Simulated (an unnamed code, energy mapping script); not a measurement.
# NaNiO2: J from the energies of magnetic orders

Wanted: the magnetic order of NaNiO2, its couplings and an estimate of its ordering temperature, by PBE+U (6 eV).

Method: PBE with U = 6 eV on Ni d, ortho-atomic projectors; plane waves, U on orthogonalised atomic orbitals unless named otherwise, collinear spin, no spin–orbit coupling, in the unnamed code.

**1. The structure**

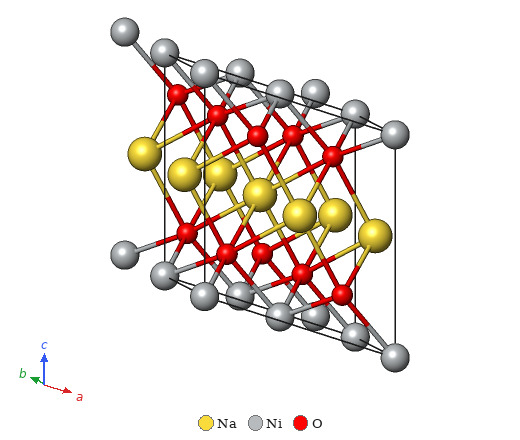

Start, viewed slightly off an axis; sodium yellow, nickel light grey, oxygen red. 1×2×1 cells are drawn. This picture shows the conventional cell, with its axes. Some periodic images of atoms are drawn too.

A Hubbard U penalises fractional filling of the shell. It raises the cost of virtual hops to the neighbours, so couplings that rest on such hops usually weaken.

**2. Which atoms carry moments**

One run in the crystal's own cell, under PBE with U = 5.7 eV on Ni d, ortho-atomic projectors, shows which elements keep a moment. Transition or f elements with 0.3 μB or more enter the spin model; moments induced on other atoms do not.

Contents of input.yaml:

```yaml
crystal:
  lattice:
    - [2.665, -1.43, 0.0]
    - [2.665, 1.43, 0.0]
    - [-1.957659261, 0.0, 5.235997538]
  atoms:
    - { symbol: Na, position: [0.5, 0.5, 0.5] }
    - { symbol: Ni, position: [0.0, 0.0, 0.0], spin: 2.0 }
    - { symbol: O, position: [0.278, 0.278, 0.795] }
    - { symbol: O, position: [0.722, 0.722, 0.205] }
magnetization:
  spin_polarized: true
kpoints:
  mp_grid: { grid: [10, 10, 5] }
hamiltonian:
  xc: pbe
  hubbard:
    sites: [{ species: Ni, l: d, u_eff: 5.7 }]
    projectors: ortho-atomic
scf:
  occupations: { method: fermi_dirac, width: 0.05 }
output:
  eigenvalues: true
```

On the command line:

```
dft run input.yaml --threads 4 --pin off --max-ram 8192MiB --backend cpu --events-out ev --progress --plain --runs-dir out
```

Numbers of over 12 decimals in the logs are rounded to 6 here.

The log of the run:

```text
Engine: dft, aarch64-unknown-linux-gnu
Pseudopotentials: kind: paw
Pseudopotential: Na, paw, valence charge 9, recommended cutoff 420 eV (normal), Na.paw
Pseudopotential: Ni, paw, valence charge 18, recommended cutoff 420 eV (normal), Ni.paw
Pseudopotential: O, paw, valence charge 6, recommended cutoff 420 eV (normal), O.paw
Functional definition: PBE
  parameter kappa = 0.804
  parameter beta = 0.066725
  exchange = pbe_x(kappa = kappa, mu = beta*pi^2/3)
  correlation = pbe_c(beta = beta)
Crystal: 4 atoms, lattice volume = 39.908 Å³
Basis set: ecut = 420 eV, 775 PW (Γ)
Bands: 25, of which v1, the nominal top of the filled ones, is band 20 counted from 1 (19 counted from 0)
Symmetry: 4 space group operations
Space group: C2/m (ITA 12), of the structure as read, at distance tolerance 3.4e-5 Å
Magnetic group: BNS 12.58 (UNI 65), of the structure as read, at distance tolerance 3.4e-5 Å
k-points: 141 of 500
Non-local potential: Na, projectors of the file, l = 0: 3, l = 1: 2, l = 2: 1
Non-local potential: Ni, projectors of the file, l = 0: 3, l = 1: 2, l = 2: 3, l = 3: 1
Non-local potential: O, projectors of the file, l = 0: 2, l = 1: 2, l = 2: 1
PAW form: soft (Blöchl's): semilocal exchange-correlation on the pseudo side does not see the compensation charge
PAW one-centre angular grid: Na, 110 points (default); XC on 64 Gauss nodes
PAW one-centre angular grid: Ni, 590 points (default); XC on 64 Gauss nodes
PAW one-centre angular grid: O, 110 points (default); XC on 64 Gauss nodes
Initial density: superposition of atomic densities (chi_scale 0.1, normalization cell, long waves kept (reshape's long-wave potential 0.10 eV rms))
Starting moments: Σ|m| = 2 μB on 1 of 4 sites
Initial wavefunctions: pseudopotential atomic-orbital guess
Functional: x = pbe(κ = 0.804, μ = 0.219515), c = pbe(β = 0.066725)
SCF iter   1: F=—  HF=-8460.419929 eV  |F-HF|=—  |Δ(HF+E_count)|=         —  Δρ=2.59e-1 (↑7.40e-2 ↓2.59e-1)  dr2=3.01e1  dr2_m=3.98e0  M=0.892 μB ∫|m|=0.904 μB  β_m=0.30  ethr=3.10e-3  ⟨swp⟩=5.3  Hψ=27244  notcnv=0
preconditioner: auto → Kerker (q_TF=auto, 2.718 Å⁻¹)  [metal: Δε(μ)=0.006 eV  Ē_g=17.940 eV  σ=0.050 eV  W_gap=0.03  n_scr=16 (ndim 8)  ℏωp=31.7 eV  f_vac=0.000  D(μ)=2.52/eV (n_scr^D=28)]
spin=Collinear: Kerker preconditioning applied to the charge; magnetization (m = ρ↑ − ρ↓) channel mixes plain (no charge-response kernel on spin).
SCF iter   2: F=—  HF=-8457.337246 eV  |F-HF|=—  |Δ(HF+E_count)|=    3.08e0  Δρ=6.06e-2 (↑6.06e-2 ↓5.29e-2)  dr2=2.02e0  dr2_m=2.32e-1  M=1.332 μB ∫|m|=1.408 μB  β_m=0.30  ethr=3.10e-3  ⟨swp⟩=3.2  Hψ=18105  notcnv=0  defer=28
[...]
SCF iter  21: F=-8458.405072 eV  HF=-8458.405072 eV  |F-HF|=7.99e-10  |Δ(HF+E_count)|=   3.86e-8  Δρ=5.08e-6 (↑1.48e-6 ↓5.08e-6)  dr2=1.53e-8  dr2_m=2.03e-9  M=1.000 μB ∫|m|=1.506 μB  β_m=1.00  ethr=2.56e-10  ⟨swp⟩=4.9  Hψ=17151  notcnv=0
SCF iter  22: F=-8458.405072 eV  HF=-8458.405072 eV  |F-HF|=3.36e-9  |Δ(HF+E_count)|=   4.78e-8  Δρ=2.56e-6 (↑1.31e-6 ↓2.56e-6)  dr2=1.57e-9  dr2_m=6.49e-10  M=1.000 μB ∫|m|=1.506 μB  ethr=3.91e-11  ⟨swp⟩=1.5  Hψ=19150  notcnv=0
SCF 1 converged in 22 iterations: F = -8458.405072 eV  dr2 = 1.57e-9
[...]
Symmetry: 2 space group operations
k-points: 252 of 500
[...]
Starting moments: Σ|m| = 2 μB on 1 of 4 sites; this step starts from the density that it was given
[...]
spin=Collinear: Kerker preconditioning applied to the charge; magnetization (m = ρ↑ − ρ↓) channel mixes plain (no charge-response kernel on spin).
an SCF along what the orbitals of the run's state read of its open shells (or to have them read: on a GPU, or by another smearing), with 2 of the crystal's symmetry operations given up (252 k-points in place of 141), reached no lower state that the run goes on to. This is no proof of a minimum
SCF converged after 22 iterations
an eigenvalue changed by more than its tolerance at an iteration that met the thresholds in force, so the SCF went on 1 time: the last check found none over its tolerance
Magnetization: 1.0000 μB (20.0000 up, 19.0000 down)
Absolute magnetization: 1.5126 μB (∫|ρ↑−ρ↓|, with the PAW one-centre terms)
Spin contamination: 0.1591 ħ² per cell (⟨S²⟩ above its minimum at these occupations)
Per-site moments (μB) at R_I (Å): [(0.000868513, 0.945011), (1.148352, 0.805007), (-0.090553, 0.805007), (-0.090553, 0.805007)]
Free energy (F): -8458.405072 eV
Harris-Foulkes:  -8458.405072 eV  (|F-HF|=3.36e-9)
Internal energy: -8458.401951 eV  (E = F + TS)
E sigma→0 (E₀):  -8458.403511 eV
Entropy (-TS):   -0.003121 eV (-0.780 meV/atom)
Fermi energy:    8.985166 eV
--- Per-component energies (eV) ---
  E_band       = -608.984668
  E_kinetic    = 746.517933
  E_local      = -6196.095734  (includes V_loc(G=0)·N_el)
  E_nonlocal   = 846.190348
  E_hartree    = 2493.857528
  E_xc         = -270.576800
  E_vxc        = -346.710004  (∫ρ·V_xc dr)
  E_hubbard    = 1.749135  (on-site DFT+U / exact-exchange correction)
  E_vhub       = -20.090428  (the Hubbard potential's part of the band-sum identity)
  E_paw        = -2204.228392  (= ΣΔE_a)
  E_vpaw       = -626.517618  (= ΣTr[D̂ρ^β])
  E_aug_tail   = 0.005140  (compensation charges beyond the density's cutoff)
  E_ewald      = -3875.821109
  E_smearing   = -0.003121  (= −TS)
  E_closure    = -0.000000  (closes the sum)
  Σ components = -8458.405072   (vs F -8458.405072, Δ=0.00e0)
--- Band table (eV; the first three rows and the last of 282) ---
  k-point 0 ↑: bands = [... 16 lower, 7.7237, 7.9117, 8.0094, 8.9774, 9.9483, 13.3817, 17.1830, 19.4071, ... 1 higher]
  k-point 1 ↑: bands = [... 16 lower, 7.4073, 7.8870, 7.9722, 9.0069, 9.9720, 13.8736, 16.9572, 19.2819, ... 1 higher]
  k-point 2 ↑: bands = [... 16 lower, 6.8303, 7.8481, 7.9240, 9.0500, 10.0091, 14.9907, 16.1747, 19.1461, ... 1 higher]
  k-point 140 ↓: bands = [... 16 lower, 6.5442, 6.8004, 7.1898, 11.6210, 11.8543, 18.1521, 19.0263, 19.6534, ... 1 higher]
Occupation matrices written to <dir>
```

The job ended after 11 s (4 threads of Arm Neoverse V2, shared host; peak memory 1.1 GiB).

In the SCF lines HF is the Harris–Foulkes energy and dr2 the Hartree energy of the density residual, in eV; the loop may stop once dr2 is under the threshold and the program's other checks hold. Hψ counts applications of the Hamiltonian.

Spin moment in the sphere by atom:

```
atom  spin moment in the sphere (μB)
 Na1                            0.00
 Ni2                            1.15
  O3                           -0.09
  O4                           -0.09
```

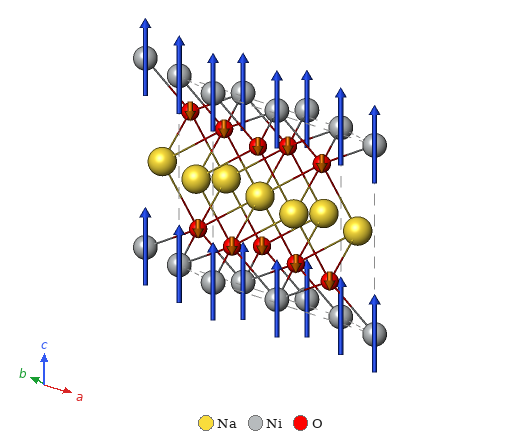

Spin moment in the sphere as arrows, the longest 1.15 μB. Up and down stand for the sign. Arrows give size and sign along the axis of quantisation, drawn up and down the page. Each arrow also spans its atom, so small moments look longer than they are. The two directions have two colours. 1×2×1 conventional cells are drawn. Some periodic images of atoms are drawn too.

The run ends ferromagnetic; Ni carries the moments.

**3. Seed run in the crystal's own cell**

A corrected shell can settle in several orbital fillings. One parallel run, with an occupation width a fifth wider than the orders use, therefore is to supply the occupation matrices. All orders start from them.

input.yaml, the sections that differ from step 2:

```yaml
kpoints:
  mp_grid: { grid: [11, 11, 5] }
hamiltonian:
  xc: pbe
  hubbard:
    sites: [{ species: Ni, l: d, u_eff: 6.0 }]
    projectors: ortho-atomic
scf:
  occupations: { method: fermi_dirac, width: 0.06 }
# crystal, magnetization, output: as in step 2
```

The log of the run:

```text
[...]
Crystal: 4 atoms, lattice volume = 39.908 Å³
Basis set: ecut = 420 eV, 775 PW (Γ)
Bands: 25, of which v1, the nominal top of the filled ones, is band 20 counted from 1 (19 counted from 0)
Symmetry: 4 space group operations
[...]
k-points: 168 of 605
[...]
Starting moments: Σ|m| = 2 μB on 1 of 4 sites
[...]
SCF iter   1: F=—  HF=-8460.278794 eV  |F-HF|=—  |Δ(HF+E_count)|=         —  Δρ=2.60e-1 (↑7.43e-2 ↓2.60e-1)  dr2=3.04e1  dr2_m=3.99e0  M=0.896 μB ∫|m|=0.909 μB  β_m=0.30  ethr=3.10e-3  ⟨swp⟩=5.4  Hψ=32262  notcnv=0
[...]
SCF iter  21: F=-8458.315637 eV  HF=-8458.315637 eV  |F-HF|=1.46e-8  |Δ(HF+E_count)|=   6.92e-8  Δρ=6.35e-6 (↑2.73e-6 ↓6.35e-6)  dr2=1.03e-8  dr2_m=3.25e-9  M=1.000 μB ∫|m|=1.581 μB  ethr=1.80e-10  ⟨swp⟩=1.0  Hψ=22925  notcnv=0
SCF 1 converged in 21 iterations: F = -8458.315637 eV  dr2 = 1.03e-8
[...]
Symmetry: 2 space group operations
k-points: 303 of 605
[...]
SCF converged after 21 iterations
[...]
Magnetization: 1.0000 μB (20.0000 up, 19.0000 down)
Absolute magnetization: 1.5873 μB (∫|ρ↑−ρ↓|, with the PAW one-centre terms)
[...]
Per-site moments (μB) at R_I (Å): [(0.000753786, 0.945011), (1.191631, 0.805007), (-0.111602, 0.805007), (-0.111602, 0.805007)]
Free energy (F): -8458.315637 eV
[...]
Internal energy: -8458.309454 eV  (E = F + TS)
E sigma→0 (E₀):  -8458.312545 eV
Entropy (-TS):   -0.006183 eV (-1.546 meV/atom)
Fermi energy:    8.939435 eV
[...]
--- Band table (eV; the first three rows and the last of 336) ---
  k-point 0 ↑: bands = [... 16 lower, 7.7452, 7.9346, 8.0308, 8.9663, 9.9020, 13.3847, 17.1805, 19.4154, ... 1 higher]
  k-point 1 ↑: bands = [... 16 lower, 7.4223, 7.9099, 7.9941, 8.9960, 9.9261, 13.8776, 16.9572, 19.2867, ... 1 higher]
  k-point 2 ↑: bands = [... 16 lower, 6.8170, 7.8709, 7.9461, 9.0394, 9.9637, 14.9957, 16.1789, 19.1455, ... 1 higher]
  k-point 167 ↓: bands = [... 16 lower, 6.5777, 6.8933, 7.1380, 11.6366, 11.9966, 18.3070, 19.1531, 19.8270, ... 1 higher]
Occupation matrices written to <dir>
```

Wall time 13 s (4 threads); peak memory 1.2 GiB; 49 s of CPU time.

This step gave:

```
final state                       : ferromagnetic
electrons in the corrected shells : 8.271 e
largest moment                    : 1.192 μB
```

**4. Run 1 (parallel; cell A, 8 atoms)**

The parallel order is the zero of energy for this cell and mesh.

Contents of input.yaml:

```yaml
crystal:
  lattice:
    - [2.665, -1.43, 0.0]
    - [-2.665, -4.29, 0.0]
    - [-0.707340739, 1.43, -5.235997538]
  atoms:
    - { symbol: Na, position: [0.25, 0.75, 0.5] }
    - { symbol: Na, position: [0.75, 0.25, 0.5] }
    - { symbol: Ni, position: [0.0, 0.0, 0.0], spin: 2.0 }
    - { symbol: Ni, position: [0.5, 0.5, 0.0], spin: 2.0 }
    - { symbol: O, position: [0.622, 0.861, 0.205] }
    - { symbol: O, position: [0.122, 0.361, 0.205] }
    - { symbol: O, position: [0.878, 0.639, 0.795] }
    - { symbol: O, position: [0.378, 0.139, 0.795] }
magnetization:
  spin_polarized: true
kpoints:
  mp_grid: { grid: [9, 6, 5] }
hamiltonian:
  xc: pbe
  hubbard:
    sites:
      - { species: Ni, l: d, u_eff: 6.0 }
      - { site: 2, l: d, u_eff: 6.0, starting_ns: [{ spin: up, occupation_matrix: ni2_major }, { spin: down, occupation_matrix: ni2_minor }] }
      - { site: 3, l: d, u_eff: 6.0, starting_ns: [{ spin: up, occupation_matrix: ni2_major }, { spin: down, occupation_matrix: ni2_minor }] }
    projectors: ortho-atomic
    occupation_matrices:
      ni2_major:
        matrix:
          - [0.998, -0.001, 0.0, 0.0, 0.0]
          - [-0.001, 0.992, 0.0, -0.004, 0.0]
          - [0.0, 0.0, 0.83, 0.0, 0.11]
          - [0.0, -0.004, 0.0, 0.994, 0.0]
          - [0.0, 0.0, 0.11, 0.0, 0.926]
      ni2_minor:
        matrix:
          - [0.995, 0.032, 0.0, 0.026, 0.0]
          - [0.032, 0.513, 0.0, -0.386, 0.0]
          - [0.0, 0.0, 0.559, 0.0, 0.314]
          - [0.026, -0.386, 0.0, 0.69, 0.0]
          - [0.0, 0.0, 0.314, 0.0, 0.773]
scf:
  occupations: { method: fermi_dirac, width: 0.05 }
output:
  eigenvalues: true
  write_density: true
  write_potential: true
  elf: true
  volumetric_format: npy
```

The log of the run:

```text
[...]
Crystal: 8 atoms, lattice volume = 79.816 Å³
Basis set: ecut = 420 eV, 1561 PW (Γ)
Bands: 50, of which v1, the nominal top of the filled ones, is band 39 counted from 1 (38 counted from 0)
Symmetry: 4 space group operations
[...]
k-points: 136 of 270
[...]
Starting moments: Σ|m| = 4 μB on 2 of 8 sites
[...]
SCF iter   1: F=—  HF=-16921.053973 eV  |F-HF|=—  |Δ(HF+E_count)|=         —  Δρ=1.93e-1 (↑6.93e-2 ↓1.93e-1)  dr2=3.47e1  dr2_m=4.07e0  M=2.004 μB ∫|m|=2.142 μB  β_m=0.30  ethr=3.10e-3  ⟨swp⟩=5.9  Hψ=46259  notcnv=0  defer=19
[...]
SCF iter  19: F=-16916.629272 eV  HF=-16916.629272 eV  |F-HF|=1.57e-9  |Δ(HF+E_count)|=   3.89e-9  Δρ=1.43e-6 (↑1.43e-6 ↓1.03e-6)  dr2=2.00e-9  dr2_m=6.35e-10  M=2.000 μB ∫|m|=3.156 μB  ethr=8.64e-11  ⟨swp⟩=1.0  Hψ=30073  notcnv=0
SCF 1 converged in 19 iterations: F = -16916.629272 eV  dr2 = 2.00e-9
[...]
SCF converged after 19 iterations
[...]
Magnetization: 2.0000 μB (40.0000 up, 38.0000 down)
Absolute magnetization: 3.1678 μB (∫|ρ↑−ρ↓|, with the PAW one-centre terms)
[...]
Per-site moments (μB) at R_I (Å): [(0.000707422, 0.945011), (0.000707422, 0.945011), (1.188717, 0.805007), (1.188717, 0.805007), (-0.110104, 0.805007), (-0.110104, 0.805007), (-0.110104, 0.805007), (-0.110104, 0.805007)]
Free energy (F): -16916.629272 eV
[...]
Internal energy: -16916.621746 eV  (E = F + TS)
E sigma→0 (E₀):  -16916.625509 eV
Entropy (-TS):   -0.007526 eV (-0.941 meV/atom)
Fermi energy:    8.944413 eV
[...]
--- Specified on-site occupations, and those of the state reported ---
  electrons in the specified blocks: 16.5400 specified, 16.5412 found
  site 3 (l=d) ↑: largest change of an orbital's occupation 0.0021; electrons 4.7400 specified, 4.7388 found; spectral distance 0.0022
[...]
site 3 (l=d) ↓: largest change of an orbital's occupation 0.0009; electrons 3.5300 specified, 3.5318 found; spectral distance 0.0011
[...]
--- Band table (eV; the first three rows and the last of 272) ---
  k-point 0 ↑: bands = [... 35 lower, 7.7451, 7.9338, 8.0300, 8.6423, 8.9649, 9.3962, 9.9048, 13.3848, ... 7 higher]
  k-point 1 ↑: bands = [... 35 lower, 7.4222, 7.9091, 7.9933, 8.6904, 8.9946, 9.4344, 9.9289, 13.8777, ... 7 higher]
  k-point 2 ↑: bands = [... 35 lower, 6.9578, 7.8701, 7.9453, 8.7607, 9.0380, 9.5065, 9.9664, 14.9959, ... 7 higher]
  k-point 135 ↓: bands = [... 35 lower, 6.9820, 7.1251, 7.3204, 11.4761, 11.4779, 11.9579, 11.9776, 17.3809, ... 7 higher]
Occupation matrices written to <dir>
```

It took 28 s on 4 threads; peak memory 1.1 GiB; 1.8 min of CPU time.

Spin moment in the sphere by atom:

```
atom  spin moment in the sphere (μB)
 Na1                            0.00
 Na2                            0.00
 Ni3                            1.19
 Ni4                            1.19
  O5                           -0.11
  O6                           -0.11
  O7                           -0.11
  O8                           -0.11
```

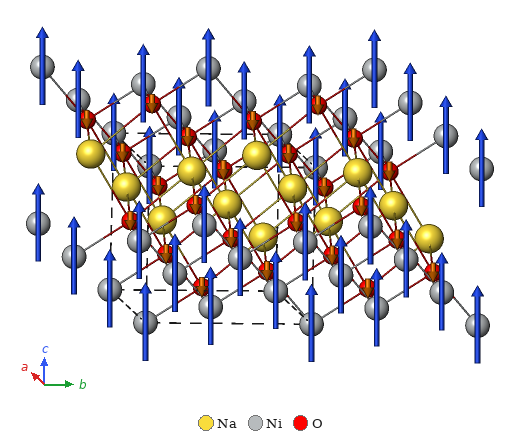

Spin moment in the sphere as arrows, the longest 1.19 μB. Up and down stand for the sign. Arrows give size and sign along the axis of quantisation, drawn up and down the page. Each arrow also spans its atom, so small moments look longer than they are. The two directions have two colours. Bonds to atoms that aren't drawn are left out. 3×2×1 cells are drawn. Some periodic images of atoms are drawn too.

The run ends ferromagnetic.

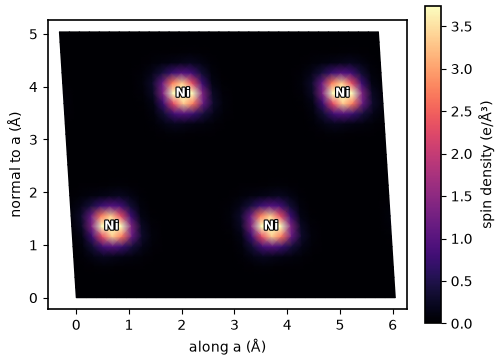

Spin density in the ab plane at fractional z = 0.000, with atoms of Ni within 0.2 Å of it. The map starts off the cell's origin, so that atoms lie inside it.

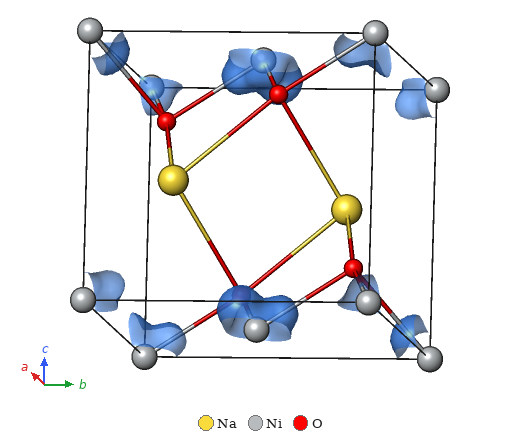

Surface of spin density = 0.19 e/Å³, which holds about 70 % of the integral of its size. Bonds to atoms that aren't drawn are left out.

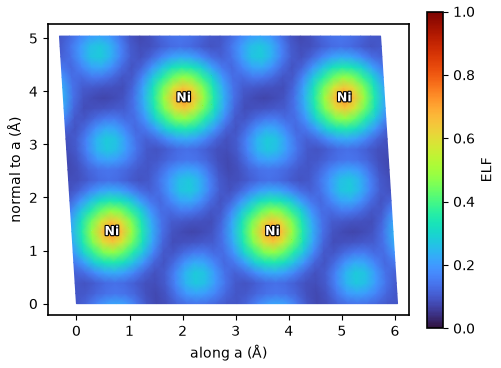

ELF in the ab plane at fractional z = 0.000, with atoms of Ni within 0.2 Å of it. It is the smooth field of the valence electrons, not physical close to the nuclei. The map starts off the cell's origin, so that atoms lie inside it.

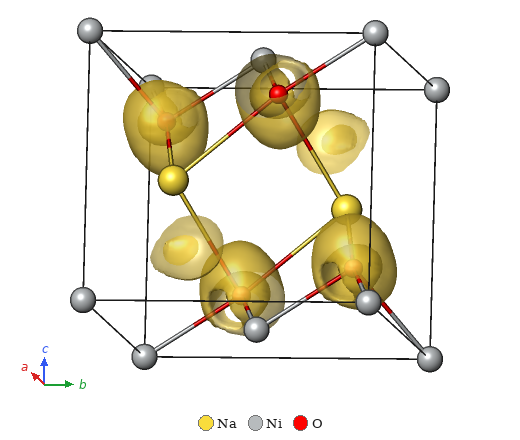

Surface of ELF = 0.79. Bonds to atoms that aren't drawn are left out.

(Continued in part 2 of 2.)

[Logs and program files are shortened in this print: banners, set-up blocks, solver, clock and traceback lines can be left out without a mark of their own.]

[Logs are printed without paths, hosts, clocks, repeated set-up lines and the standing remarks that a program may print on its own settings, such as how far it seeks lower states.]

[Hosts, paths, dates, database ids (printed as entryN), source tags and the programs' standing remarks are cut or masked in the printed files.]

[Where a cell is said to come from a database of computed structures, the database is the Materials Project.]
